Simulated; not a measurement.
# C3H11NZr: single points with varied inputs, part 2 of 2

Gaussian basis; the settings change from run to run. Earlier steps stand in the parts before.

### 8 SPW92/def2-TZVPP

Set apart from the defaults: high accuracy, the search for lower states set to light.

Input file in.yaml:

```yaml
crystal:
  periodic: [false, false, false]
  atoms:
    - {symbol: C, position_ang: [-0.364731, 1.016159, -1.806921]}
    - {symbol: Zr, position_ang: [-0.112211, 0.044154, 0.183430]}
    - {symbol: C, position_ang: [1.943104, 0.504289, 0.896032]}
    - {symbol: C, position_ang: [-0.413679, -2.135621, -0.142605]}
    - {symbol: N, position_ang: [-1.530518, 0.801851, 1.415936]}
    - {symbol: H, position_ang: [-0.259758, 2.105879, -1.753048]}
    - {symbol: H, position_ang: [0.397640, 0.643924, -2.504735]}
    - {symbol: H, position_ang: [-1.345890, 0.805098, -2.248180]}
    - {symbol: H, position_ang: [1.949550, 1.058617, 1.842406]}
    - {symbol: H, position_ang: [2.471366, 1.116945, 0.153395]}
    - {symbol: H, position_ang: [2.531385, -0.410095, 1.046296]}
    - {symbol: H, position_ang: [0.375064, -2.721896, 0.346640]}
    - {symbol: H, position_ang: [-0.371233, -2.361156, -1.216616]}
    - {symbol: H, position_ang: [-1.376609, -2.501691, 0.231741]}
    - {symbol: H, position_ang: [-1.404863, 1.552309, 2.083023]}
    - {symbol: H, position_ang: [-2.488617, 0.481234, 1.473205]}
basis:
  gaussian: {orbitals: def2-TZVPP}
hamiltonian: {xc: {name: SPW92}}
accuracy: high
scf: {lower_state_search: light}
output: {forces: true}
```

Run with:

```sh
$ dft run in.yaml --threads 4 --pin off --events-out ev --progress --plain --max-ram 11315MiB
```

What it wrote, shortened:

```text
Functional definition: SPW92
  name "SPW92"
  cite "Dirac, Proc. Camb. Phil. Soc. 26, 376 (1930) doi:10.1017/S0305004100016108"
  cite "Slater, Phys. Rev. 81, 385 (1951) doi:10.1103/PhysRev.81.385"
  cite "Perdew & Wang, Phys. Rev. B 45, 13244 (1992) doi:10.1103/PhysRevB.45.13244"
[...]
6141 factors; integrals over basis functions are off by at most 1.6e-7 eV
[...]
mean field -6016.74250095 eV, -221.1112086155 hartree, gradient 4.4e-8 eV, S^2 0.000000; 0 other end points of the search recorded, 0 dependent functions left out
[...]
reference -6016.74250840 eV, -221.1112088892 hartree; 24, 24 occupied and 310, 310 virtual orbitals, 6141 factors
Total energy: -6016.74250840 eV, -221.1112088892 hartree
Atom 0 at    -0.364731     1.016159    -1.806921 Å, force     0.046480    -0.199525     0.410979 eV/Å
[...]
Atom 6 at     0.397640     0.643924    -2.504735 Å, force     0.186368    -0.108405    -0.125432 eV/Å
Atom 7 at    -1.345890     0.805098    -2.248180 Å, force    -0.235395    -0.054865    -0.078318 eV/Å
Atom 8 at     1.949550     1.058617     1.842406 Å, force    -0.030282     0.129870     0.216591 eV/Å
Atom 9 at     2.471366     1.116945     0.153395 Å, force     0.089777     0.144792    -0.193233 eV/Å
Atom 10 at     2.531385    -0.410095     1.046296 Å, force     0.105927    -0.233768     0.024886 eV/Å
Atom 11 at     0.375064    -2.721896     0.346640 Å, force     0.201075    -0.101121     0.123443 eV/Å
Atom 12 at    -0.371233    -2.361156    -1.216616 Å, force     0.010449    -0.013079    -0.256443 eV/Å
Atom 13 at    -1.376609    -2.501691     0.231741 Å, force    -0.229254    -0.058206     0.093382 eV/Å
Atom 14 at    -1.404863     1.552309     2.083023 Å, force     0.097048     0.354436     0.302831 eV/Å
Atom 15 at    -2.488617     0.481234     1.473205 Å, force    -0.439407    -0.178913    -0.000044 eV/Å
Dipole moment:    -0.157714     0.071486     0.215054 e Å
```

Wall time 32 s (4 threads of AMD EPYC 7R43, shared host); peak memory 3.5 GiB.

Largest force 0.790 eV/Å, dipole 1.33 D.

### 9 r2SCAN50/def2-mTZVPP

Set apart from the defaults: a grid of angular degree 11.

in.yaml, as its differences from that of step 8:

```diff
@@ -20,6 +20,4 @@
 basis:
-  gaussian: {orbitals: def2-TZVPP}
-hamiltonian: {xc: {name: SPW92}}
-accuracy: high
-scf: {lower_state_search: light}
+  gaussian: {orbitals: def2-mTZVPP, final_grid: {core_spheres: 5, valence_spheres: 4, degree: 11}}
+hamiltonian: {xc: {name: r2SCAN50}}
 output: {forces: true}
```

The command is unchanged.

What it wrote, shortened:

```text
Functional definition: r2SCAN50
  name "r2SCAN50"
  cite "Bursch, Neugebauer, Ehlert & Grimme, J. Chem. Phys. 156, 134105 (2022) doi:10.1063/5.0086040"
  cite "Furness, Kaplan, Ning, Perdew & Sun, J. Phys. Chem. Lett. 11, 8208 (2020) doi:10.1021/acs.jpclett.0c02405"
  cite "Furness, Kaplan, Ning, Perdew & Sun, J. Phys. Chem. Lett. 11, 9248 (2020) doi:10.1021/acs.jpclett.0c03077"
  parent r2scan
[...]
1671 factors; integrals over basis functions are off by at most 1.4e-3 eV
[...]
mean field -6058.06286202 eV, -222.6297038766 hartree, gradient 1.7e-5 eV, S^2 0.000000; 0 other end points of the search recorded, 0 dependent functions left out
[...]
reference -6058.06287203 eV, -222.6297042448 hartree; 24, 24 occupied and 145, 145 virtual orbitals, 1671 factors
Total energy: -6058.06287203 eV, -222.6297042448 hartree
[...]
Atom 6 at     0.397640     0.643924    -2.504735 Å, force    -0.183545     0.139821     0.154177 eV/Å
Atom 7 at    -1.345890     0.805098    -2.248180 Å, force     0.214402     0.077470     0.055559 eV/Å
Atom 8 at     1.949550     1.058617     1.842406 Å, force    -0.002193    -0.155818    -0.216008 eV/Å
Atom 9 at     2.471366     1.116945     0.153395 Å, force    -0.078169    -0.152028     0.192716 eV/Å
Atom 10 at     2.531385    -0.410095     1.046296 Å, force    -0.139088     0.248478    -0.033925 eV/Å
Atom 11 at     0.375064    -2.721896     0.346640 Å, force    -0.193916     0.104603    -0.121689 eV/Å
Atom 12 at    -0.371233    -2.361156    -1.216616 Å, force    -0.018134     0.095207     0.298976 eV/Å
Atom 13 at    -1.376609    -2.501691     0.231741 Å, force     0.239764     0.033722    -0.066174 eV/Å
Atom 14 at    -1.404863     1.552309     2.083023 Å, force    -0.031397    -0.318558    -0.289610 eV/Å
Atom 15 at    -2.488617     0.481234     1.473205 Å, force     0.399339     0.131431    -0.018311 eV/Å
Dipole moment:    -0.149080     0.066330     0.220638 e Å
```

Run time: 3.6 s. Hardware: 4 threads of AMD EPYC 7R43, shared host.

Largest force 0.501 eV/Å, dipole 1.32 D.

### 10 The runs in one table

```tsv
level	charge	multiplicity	geometry	functions	energy (eV)	time
rPW86-PBE/cc-pVTZ-DK	1	2	relaxed, point charge	351	-102725.883	86 s
wB97M-V/def2-SVP	1	2	shaken	142	-6042.959	55 s
wPBEh/def2-mTZVPP	0	1	relaxed	169	-6057.605	13 s
revPBE/ANO-RCC-VTZP	0	1	relaxed	342	-102695.745	7.8 min
revPBE0/ANO-RCC-VTZP	0	1	relaxed	342	-102696.054	22 s
BHLYP/ANO-RCC-VTZP	0	1	relaxed, point charge	342	-102698.641	14 s
SPW92/def2-TZVPP	0	1	relaxed	334	-6016.743	32 s
r2SCAN50/def2-mTZVPP	0	1	relaxed	169	-6058.063	3.6 s
```

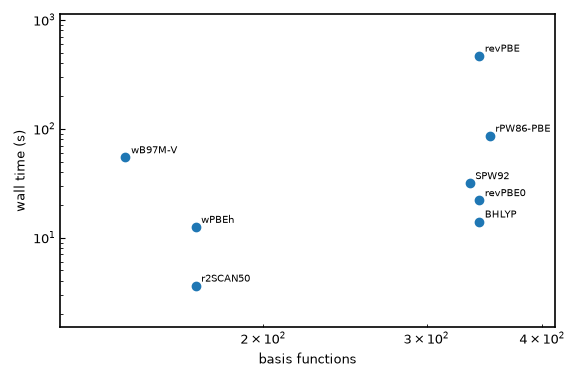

Wall time against the number of basis functions (shared host).

### 11 What came out

The summary covers parts 1 to 2.

| quantity | value |
| --- | --- |
| runs | 8 |
| quickest | r2SCAN50/def2-mTZVPP, 3.6 s |
| slowest | revPBE/ANO-RCC-VTZP, 7.8 min |
| spread of total energies, same state and geometry | 96679.3 eV |
| dipole, same state and geometry | 1.27 to 1.34 D |

**Reading.** Run time spans a factor of 130, from r2SCAN50/def2-mTZVPP to revPBE/ANO-RCC-VTZP. The jobs differ in tasks and options as well as level. The totals spread over 96679 eV; they can't be compared across methods or bases. Some of these runs are scalar-relativistic and others not, which shifts the totals of all-electron atoms past neon by several eV an atom and more; core potentials, where a basis has them, take the core out of the total altogether. At the PBE0-D4/def2-TZVP geometry and in the same state, the sound runs without point charges leave forces up to 0.79 eV/Å (SPW92/def2-TZVPP). At that geometry and state the dipole changes by 6 % between the lowest and highest value.
